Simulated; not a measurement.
**Run report: AlGaAs$_{2}$, geometry relaxation (part 1 of 2)**

The run: geometry relaxation of AlGaAs$_{2}$ (slab, 8 atoms in the cell). Method and program: DFT PBE+D3(BJ), scalar-relativistic, plane waves, PAW, PAW set soft_1, no spin polarisation.

The structure derives from a Materials Project entry. The input holds or restrains some coordinates. Forces given for the steps count only the free coordinates.

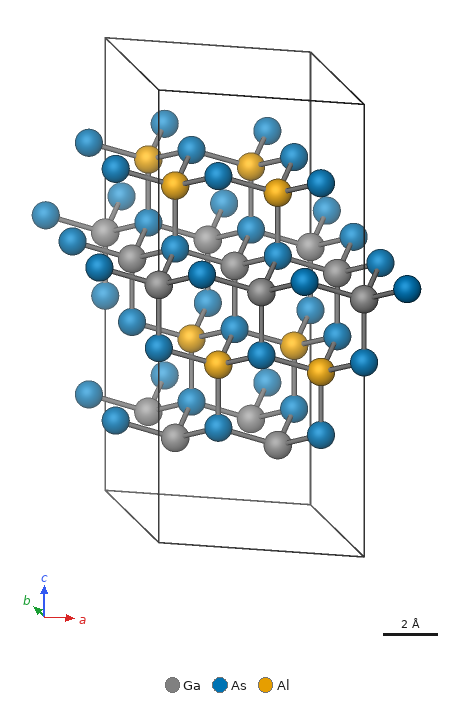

Figure 1. The starting structure (ball-and-stick view of the 2 × 2 repeat of the cell, with the vacuum cut short, seen slightly off an axis; bonded neighbours outside the cell are drawn too). An atom can appear more than once, as a periodic image.

**The input**
```yaml
crystal:
  lattice:
    - [4.0106007641, 0.0, 0.0]
    - [-2.005300382, 3.4732821461, 0.0]
    - [0.0, 0.0, 24.6315173713]
  atoms:
    - { symbol: Ga, position: [0.3333333333, 0.6666666667, 0.2841887446] }
    - { symbol: As, position: [0.6666666667, 0.3333333333, 0.3178001723] }
    - { symbol: Al, position: [0.6666666667, 0.3333333333, 0.4174123151] }
    - { symbol: As, position: [0.0, 0.0, 0.4500555353] }
    - { symbol: Ga, position: [0.0, 0.0, 0.5499444647] }
    - { symbol: As, position: [0.3333333333, 0.6666666667, 0.5835558924] }
    - { symbol: Al, position: [0.3333333333, 0.6666666667, 0.6831680351] }
    - { symbol: As, position: [0.6666666667, 0.3333333333, 0.7158112554] }
basis:
  ecutwfc: 420
kpoints:
  mp_grid: { grid: [9, 9, 1] }
hamiltonian:
  xc: pbe
  pseudopotentials: { kind: paw, paw: { folder: soft_1 } }
  dispersion: d3bj
scf:
  occupations: { method: gaussian, width: 0.05 }
output:
  forces: true
  eigenvalues: true
relax:
  adjacent_minimum: "off"
  f_tol: 0.03
  max_steps: 50
  constraints: [{ sites: [0, 1, 2, 3] }]
efield:
  axis: 3
  dipole_correction: true
  ramp_width: 0.04
```

Run on 1 thread of Intel Xeon (Granite Rapids), 32 GiB of memory available, shared host.

Launch command:
```bash
dft run input.yaml --threads 1 --pin off --max-ram 3072MiB --backend cpu --events-out ev --progress --plain --runs-dir out
```

**Output**
```
Engine: dft, x86_64-unknown-linux-gnu
Pseudopotentials: kind: paw
Pseudopotential: Ga, paw, valence charge 13, recommended cutoff 420 eV (normal), [file]
Pseudopotential: As, paw, valence charge 15, recommended cutoff 420 eV (normal), [file]
Pseudopotential: Al, paw, valence charge 3, recommended cutoff 420 eV (normal), [file]
Functional definition: PBE
  parameter kappa = 0.804
  parameter beta = 0.06672455060314922
  exchange = pbe_x(kappa = kappa, mu = beta*pi^2/3)
  correlation = pbe_c(beta = beta)
Crystal: 8 atoms, lattice volume = 343.116 Å³
Basis set: ecut = 420 eV, 6755 PW (Γ), exchange–correlation on 54×54×360 points (8 copies of the dense FFT grid, shifted against one another)
Bands: 56, of which v1, the nominal top of the filled ones, is band 46 counted from 1 (45 counted from 0)
Symmetry: 6 space group operations
Space group: P3m1 (ITA 156), of the structure as read, at distance tolerance 7.0e-5 Å
k-points: 12 of 81 (time reversal used)
Non-local potential: Ga, projectors of the file, l = 0: 2, l = 1: 2, l = 2: 3, l = 3: 1
Non-local potential: As, projectors of the file, l = 0: 2, l = 1: 2, l = 2: 3, l = 3: 1
Non-local potential: Al, projectors of the file, l = 0: 2, l = 1: 2, l = 2: 1
PAW form: soft (Blöchl's): semilocal exchange-correlation on the pseudo side does not see the compensation charge
PAW one-centre angular grid: Ga, 590 points (default); XC on 64 Gauss nodes
PAW one-centre angular grid: As, 590 points (default); XC on 64 Gauss nodes
PAW one-centre angular grid: Al, 110 points (default); XC on 64 Gauss nodes
Initial density: superposition of atomic densities (neutral atoms: chi_scale 0, normalization atom)
Initial wavefunctions: pseudopotential atomic-orbital guess
Functional: x = pbe(κ = 0.804, μ = 0.2195149727645171), c = pbe(β = 0.06672455060314922)
SCF iter   1: F=—  HF=-28070.674075 eV  |F-HF|=—  |Δ(HF+E_count)|=         —  Δρ=2.95e-2  dr2=1.77e1  ethr=3.10e-3  p=-0.000 e·Å  D=-1.76e-6 V/Å  ΔV_dip=0.00 eV  dr2_dipole=1.36e1  V_vac-E_F(+/−)=6.10/6.10 eV  ⟨swp⟩=7.1  Hψ=2756  notcnv=0  defer=1
efield: sawtooth ramp at fractional position 0.9800 (placed from the atoms, in the widest stretch of the axis that holds none; the zero of the levels goes with the place), width 0.0400; the density the first Hamiltonian is built on has a dipole p = -0.000 e·Å; the dipole correction subtracts the counter field D = -1.76e-6 V/Å, which shifts the + side's vacuum level by +0.00 eV against the − side's; the planar-averaged density in the ramp window peaks in size at 6.3e-6 e/Å³
preconditioner: auto → Resta (q_TF=auto, 2.191 Å⁻¹)  ε∞=2.4  [insulator: Δε(μ)=1.236 eV  Ē_g=12.012 eV  σ=0.050 eV  W_gap=1.00  n_scr=70 (ndim 8)  ℏωp=14.5 eV  f_vac=0.432  D(μ)=0.00/eV (n_scr^D=0)  ε∞_Penn≈2.4  vacuum switching on, ρ_ref=1.0e-2 e/Å³]
SCF iter   2: F=—  HF=-28150.168155 eV  |F-HF|=—  |Δ(HF+E_count)|=    7.95e1  Δρ=9.94e-2  dr2=2.83e3  ethr=3.10e-3  p=-1.532 e·Å  D=-8.08e-1 V/Å  ΔV_dip=19.90 eV  dr2_dipole=2.94e3  V_vac-E_F(+/−)=16.39/-3.51 eV  ⟨swp⟩=16.7  Hψ=4920  notcnv=0  defer=54  recentre
preconditioner: auto → LDOS  [insulator: Δε(μ)=0.156 eV  Ē_g=10.144 eV  σ=0.050 eV  W_gap=0.77  n_scr=70 (ndim 8)  ℏωp=12.8 eV  f_vac=0.435  D(μ)=2.02/eV (n_scr^D=8)  ε∞_Penn≈2.6  β→1.0]
SCF iter   3: F=—  HF=-28070.383972 eV  |F-HF|=—  |Δ(HF+E_count)|=    7.98e1  Δρ=2.75e-2  dr2=1.64e1  ethr=3.10e-3  p=-0.014 e·Å  D=-7.37e-3 V/Å  ΔV_dip=0.18 eV  dr2_dipole=1.27e1  V_vac-E_F(+/−)=6.20/6.01 eV  ⟨swp⟩=7.8  Hψ=2605  notcnv=0  defer=48
SCF iter   4: F=—  HF=-28069.647712 eV  |F-HF|=—  |Δ(HF+E_count)|=   7.36e-1  Δρ=2.49e-2  dr2=1.09e1  ethr=3.10e-3  p=-0.093 e·Å  D=-4.90e-2 V/Å  ΔV_dip=1.21 eV  dr2_dipole=8.17e0  V_vac-E_F(+/−)=6.68/5.47 eV  ⟨swp⟩=4.2  Hψ=979  notcnv=0  defer=49
SCF iter   5: F=—  HF=-28069.878125 eV  |F-HF|=—  |Δ(HF+E_count)|=   2.30e-1  Δρ=2.58e-2  dr2=4.37e1  ethr=3.10e-3  p=-0.226 e·Å  D=-1.19e-1 V/Å  ΔV_dip=2.94 eV  dr2_dipole=3.78e1  V_vac-E_F(+/−)=7.03/4.09 eV  ⟨swp⟩=5.5  Hψ=1062  notcnv=0  defer=50  recentre
SCF iter   6: F=—  HF=-28069.320702 eV  |F-HF|=—  |Δ(HF+E_count)|=   5.57e-1  Δρ=2.08e-2  dr2=1.20e1  ethr=3.10e-3  p=-0.170 e·Å  D=-8.98e-2 V/Å  ΔV_dip=2.21 eV  dr2_dipole=9.06e0  V_vac-E_F(+/−)=6.90/4.69 eV  ⟨swp⟩=5.2  Hψ=1057  notcnv=0  defer=36
SCF iter   7: F=—  HF=-28069.164895 eV  |F-HF|=—  |Δ(HF+E_count)|=   1.56e-1  Δρ=1.64e-2  dr2=5.65e0  ethr=3.10e-3  p=-0.161 e·Å  D=-8.49e-2 V/Å  ΔV_dip=2.09 eV  dr2_dipole=4.18e0  V_vac-E_F(+/−)=6.47/4.38 eV  ⟨swp⟩=4.3  Hψ=798  notcnv=0  defer=36
SCF iter   8: F=—  HF=-28070.002575 eV  |F-HF|=—  |Δ(HF+E_count)|=   8.38e-1  Δρ=2.18e-2  dr2=4.84e1  ethr=3.10e-3  p=-0.264 e·Å  D=-1.39e-1 V/Å  ΔV_dip=3.43 eV  dr2_dipole=4.44e1  V_vac-E_F(+/−)=6.64/3.20 eV  ⟨swp⟩=5.4  Hψ=1058  notcnv=0  defer=41  recentre
SCF iter   9: F=—  HF=-28069.780054 eV  |F-HF|=—  |Δ(HF+E_count)|=   2.23e-1  Δρ=2.15e-2  dr2=4.48e1  ethr=3.10e-3  p=-0.261 e·Å  D=-1.38e-1 V/Å  ΔV_dip=3.39 eV  dr2_dipole=4.14e1  V_vac-E_F(+/−)=6.67/3.28 eV  ⟨swp⟩=1.6  Hψ=736  notcnv=0  defer=41
SCF iter  10: F=—  HF=-28069.415670 eV  |F-HF|=—  |Δ(HF+E_count)|=   3.64e-1  Δρ=1.88e-2  dr2=3.56e1  ethr=3.10e-3  p=-0.226 e·Å  D=-1.19e-1 V/Å  ΔV_dip=2.94 eV  dr2_dipole=3.29e1  V_vac-E_F(+/−)=6.42/3.49 eV  ⟨swp⟩=1.9  Hψ=652  notcnv=0  defer=41
SCF iter  11: F=—  HF=-28069.301747 eV  |F-HF|=—  |Δ(HF+E_count)|=   1.14e-1  Δρ=9.33e-3  dr2=1.05e1  ethr=3.10e-3  p=-0.069 e·Å  D=-3.64e-2 V/Å  ΔV_dip=0.90 eV  dr2_dipole=9.53e0  V_vac-E_F(+/−)=5.47/4.57 eV  ⟨swp⟩=5.6  Hψ=1048  notcnv=0  defer=37
SCF iter  12: F=—  HF=-28069.162180 eV  |F-HF|=—  |Δ(HF+E_count)|=   1.40e-1  Δρ=8.44e-3  dr2=8.72e0  ethr=3.10e-3  p=-0.092 e·Å  D=-4.83e-2 V/Å  ΔV_dip=1.19 eV  dr2_dipole=8.16e0  V_vac-E_F(+/−)=5.38/4.19 eV  ⟨swp⟩=3.0  Hψ=832  notcnv=0  defer=39
SCF iter  13: F=—  HF=-28068.995800 eV  |F-HF|=—  |Δ(HF+E_count)|=   1.66e-1  Δρ=6.57e-3  dr2=5.17e0  ethr=3.10e-3  p=-0.128 e·Å  D=-6.74e-2 V/Å  ΔV_dip=1.66 eV  dr2_dipole=4.83e0  V_vac-E_F(+/−)=5.58/3.92 eV  ⟨swp⟩=1.4  Hψ=657  notcnv=0  defer=38
SCF iter  14: F=—  HF=-28068.912659 eV  |F-HF|=—  |Δ(HF+E_count)|=   8.31e-2  Δρ=2.77e-3  dr2=4.05e-1  ethr=3.10e-3  p=-0.155 e·Å  D=-8.20e-2 V/Å  ΔV_dip=2.02 eV  dr2_dipole=3.84e-1  V_vac-E_F(+/−)=5.78/3.76 eV  ⟨swp⟩=2.2  Hψ=785  notcnv=0  defer=47
SCF iter  15: F=—  HF=-28068.905238 eV  |F-HF|=—  |Δ(HF+E_count)|=   7.42e-3  Δρ=1.24e-3  dr2=1.10e-1  ethr=4.40e-4  p=-0.168 e·Å  D=-8.86e-2 V/Å  ΔV_dip=2.18 eV  dr2_dipole=9.27e-2  V_vac-E_F(+/−)=5.90/3.72 eV  ⟨swp⟩=3.5  Hψ=754  notcnv=0  defer=45
SCF iter  16: F=—  HF=-28068.904516 eV  |F-HF|=—  |Δ(HF+E_count)|=   7.22e-4  Δρ=4.01e-4  dr2=1.03e-2  ethr=1.19e-4  p=-0.166 e·Å  D=-8.75e-2 V/Å  ΔV_dip=2.15 eV  dr2_dipole=9.90e-3  V_vac-E_F(+/−)=5.88/3.72 eV  ⟨swp⟩=1.3  Hψ=645  notcnv=0  defer=45
SCF iter  17: F=—  HF=-28068.904549 eV  |F-HF|=—  |Δ(HF+E_count)|=   3.26e-5  Δρ=6.11e-4  dr2=3.59e-2  ethr=1.12e-5  p=-0.170 e·Å  D=-8.99e-2 V/Å  ΔV_dip=2.21 eV  dr2_dipole=3.11e-2  V_vac-E_F(+/−)=5.90/3.68 eV  ⟨swp⟩=1.3  Hψ=697  notcnv=0  defer=44
SCF iter  18: F=—  HF=-28068.904329 eV  |F-HF|=—  |Δ(HF+E_count)|=   2.19e-4  Δρ=3.13e-4  dr2=8.94e-3  ethr=1.12e-5  p=-0.171 e·Å  D=-9.04e-2 V/Å  ΔV_dip=2.23 eV  dr2_dipole=7.77e-3  V_vac-E_F(+/−)=5.90/3.67 eV  ⟨swp⟩=1.0  Hψ=628  notcnv=0  defer=44
SCF iter  19: F=—  HF=-28068.904289 eV  |F-HF|=—  |Δ(HF+E_count)|=   4.02e-5  Δρ=2.01e-4  dr2=4.44e-3  ethr=9.72e-6  p=-0.172 e·Å  D=-9.05e-2 V/Å  ΔV_dip=2.23 eV  dr2_dipole=4.05e-3  V_vac-E_F(+/−)=5.89/3.66 eV  ⟨swp⟩=1.0  Hψ=628  notcnv=0  defer=44
SCF iter  20: F=—  HF=-28068.904256 eV  |F-HF|=—  |Δ(HF+E_count)|=   3.34e-5  Δρ=5.96e-5  dr2=3.64e-4  ethr=4.82e-6  p=-0.172 e·Å  D=-9.08e-2 V/Å  ΔV_dip=2.24 eV  dr2_dipole=3.01e-4  V_vac-E_F(+/−)=5.90/3.66 eV  ⟨swp⟩=1.2  Hψ=630  notcnv=0  defer=44
SCF iter  21: F=-28068.904234 eV  HF=-28068.904250 eV  |F-HF|=1.58e-5  |Δ(HF+E_count)|=   5.65e-6  Δρ=2.47e-5  dr2=1.28e-5  ethr=2.45e-8  p=-0.173 e·Å  D=-9.10e-2 V/Å  ΔV_dip=2.24 eV  dr2_dipole=4.74e-6  V_vac-E_F(+/−)=5.90/3.66 eV  ⟨swp⟩=16.2  Hψ=3803  notcnv=0
SCF 1 converged in 21 iterations: F = -28068.904234 eV  dr2 = 1.28e-5
  greatest PAW one-centre occupation: 0.999 electrons in one spin orbital (limit 2), on the As atom at site 7 (counted from 0), in its partial waves of l = 2
relax step   1: F+E_penalty+E_count = -28068.90423411 eV  Δ(F+E_penalty+E_count) = +0.000e0 eV  max|allowed force component| = 4.482e-1 eV/Å  Δτ_max = 0.0000 Å  (21 SCF iters, dr2 threshold 2.25e-5 eV, accepted)
Initial density: handed on by an earlier stage of this run
Initial wavefunctions: those handed on with the density
iter 1 solved again at ethr=1.76e-5 eV; its pass at ethr=3.10e-3 eV (dr2=1.62e-2 eV) is discarded
SCF iter   1: F=—  HF=-28068.924852 eV  |F-HF|=—  |Δ(HF+E_count)|=         —  Δρ=1.99e-3  dr2=2.55e-2  ethr=1.76e-5  p=-0.173 e·Å  D=-9.10e-2 V/Å  ΔV_dip=2.24 eV  dr2_dipole=1.74e-2  V_vac-E_F(+/−)=5.90/3.66 eV  ⟨swp⟩=2.0  Hψ=2017  notcnv=0  defer=51
efield: sawtooth ramp at fractional position 0.9800 (handed on by an earlier solve), width 0.0400; the density the first Hamiltonian is built on has a dipole p = -0.173 e·Å; the dipole correction subtracts the counter field D = -9.10e-2 V/Å, which shifts the + side's vacuum level by +2.24 eV against the − side's; the planar-averaged density in the ramp window peaks in size at 6.9e-6 e/Å³
eigensolver tolerance schedule calibrated: the retry pair's looser diagonalisation under-reported the residual by θ = 0.36 (0.16/decade); ethr = c·dr2/N_el runs at the constant in force after the calibration composes with the one it found (an armed cap, an earlier calibration), c = 3.8e-2
preconditioner: auto → LDOS  [insulator: Δε(μ)=0.063 eV  Ē_g=12.139 eV  σ=0.050 eV  W_gap=0.62  n_scr=70 (ndim 8)  ℏωp=14.5 eV  f_vac=0.439  D(μ)=9.57/eV (n_scr^D=82)  ε∞_Penn≈2.4  β→1.0]
SCF iter   2: F=—  HF=-28068.923767 eV  |F-HF|=—  |Δ(HF+E_count)|=   1.08e-3  Δρ=6.86e-4  dr2=2.49e-3  ethr=1.05e-5  p=-0.173 e·Å  D=-9.14e-2 V/Å  ΔV_dip=2.25 eV  dr2_dipole=1.67e-5  V_vac-E_F(+/−)=5.90/3.65 eV  ⟨swp⟩=2.1  Hψ=926  notcnv=0  defer=51
SCF iter   3: F=—  HF=-28068.923628 eV  |F-HF|=—  |Δ(HF+E_count)|=   1.39e-4  Δρ=4.01e-4  dr2=4.51e-3  ethr=1.03e-6  p=-0.173 e·Å  D=-9.14e-2 V/Å  ΔV_dip=2.25 eV  dr2_dipole=3.83e-3  V_vac-E_F(+/−)=5.90/3.65 eV  ⟨swp⟩=2.0  Hψ=1023  notcnv=0  defer=51
SCF iter   4: F=—  HF=-28068.923469 eV  |F-HF|=—  |Δ(HF+E_count)|=   1.59e-4  Δρ=1.89e-4  dr2=8.84e-4  ethr=1.03e-6  p=-0.174 e·Å  D=-9.17e-2 V/Å  ΔV_dip=2.26 eV  dr2_dipole=6.54e-4  V_vac-E_F(+/−)=5.90/3.65 eV  ⟨swp⟩=2.0  Hψ=722  notcnv=0  defer=51
SCF iter   5: F=—  HF=-28068.923464 eV  |F-HF|=—  |Δ(HF+E_count)|=   5.22e-6  Δρ=1.08e-4  dr2=6.65e-5  ethr=3.66e-7  p=-0.174 e·Å  D=-9.19e-2 V/Å  ΔV_dip=2.26 eV  dr2_dipole=1.48e-5  V_vac-E_F(+/−)=5.91/3.64 eV  ⟨swp⟩=2.0  Hψ=882  notcnv=0  defer=51
SCF iter   6: F=—  HF=-28068.923442 eV  |F-HF|=—  |Δ(HF+E_count)|=   2.21e-5  Δρ=4.06e-5  dr2=2.86e-5  ethr=2.75e-8  p=-0.174 e·Å  D=-9.20e-2 V/Å  ΔV_dip=2.27 eV  dr2_dipole=5.59e-8  V_vac-E_F(+/−)=5.91/3.64 eV  ⟨swp⟩=2.0  Hψ=1113  notcnv=0  defer=51
SCF iter   7: F=—  HF=-28068.923439 eV  |F-HF|=—  |Δ(HF+E_count)|=   2.38e-6  Δρ=2.38e-5  dr2=2.49e-5  ethr=5.20e-9  p=-0.174 e·Å  D=-9.20e-2 V/Å  ΔV_dip=2.27 eV  dr2_dipole=1.80e-5  V_vac-E_F(+/−)=5.91/3.64 eV  ⟨swp⟩=12.2  Hψ=2916  notcnv=0
SCF iter   8: F=-28068.923433 eV  HF=-28068.923438 eV  |F-HF|=4.25e-6  |Δ(HF+E_count)|=   1.42e-6  Δρ=1.33e-5  dr2=3.83e-6  ethr=5.20e-9  p=-0.175 e·Å  D=-9.20e-2 V/Å  ΔV_dip=2.27 eV  dr2_dipole=1.35e-6  V_vac-E_F(+/−)=5.91/3.64 eV  ⟨swp⟩=4.9  Hψ=2240  notcnv=0
SCF 2 converged in 8 iterations: F = -28068.923433 eV  dr2 = 3.83e-6
relax step   2: F+E_penalty+E_count = -28068.92343346 eV  Δ(F+E_penalty+E_count) = -1.920e-2 eV  max|allowed force component| = 1.247e-1 eV/Å  Δτ_max = 0.0669 Å  (8 SCF iters, dr2 threshold 1.26e-5 eV, accepted)
```
